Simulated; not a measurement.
# Direct or indirect: CdCl2 sheet (P-4m2)

```
CELL_PARAMETERS angstrom
4.07481 0.00000 0.00000
0.00000 4.07481 0.00000
0.00000 0.00000 17.93000
ATOMIC_POSITIONS crystal
Cd 0.00000 0.00000 0.50000
Cl 0.50000 0.00000 0.58163
Cl 0.00000 0.50000 0.41837
```

Method: PBE, independent particles, without spin-orbit coupling, line width 0.15 eV (Gaussian). The band structure gives a fundamental gap of 3.65 eV. The spectrum of vertical transitions near the edge:

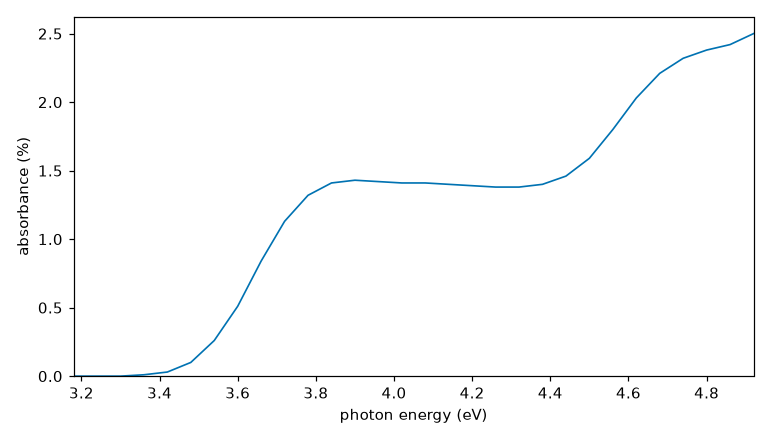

Question: Is the gap direct or indirect, and about where do vertical transitions set in?

Answer: Direct: the band path has its least direct gap at the fundamental one, 3.65 eV, and the curves rise from there. Lines are broadened by 0.15 eV, which spreads the edge.

Cells made by substitution are models, which may or may not match a known phase.

Run times and hardware (PBE, CdCl2, 3 atoms, k-mesh 6×6×1, cutoff 420 eV), all on 4 threads of Arm Neoverse V2, shared host:

| run | dense mesh | wall time |
| --- | --- | --- |
| cell relaxation | – | 11 s |
| SCF and bands | – | 4 s |
| SCF and optical response | 14×14×1 | 31 s |

[Logs are printed without paths, hosts, clocks, repeated set-up lines and the standing remarks that a program may print on its own settings, such as how far it seeks lower states.]
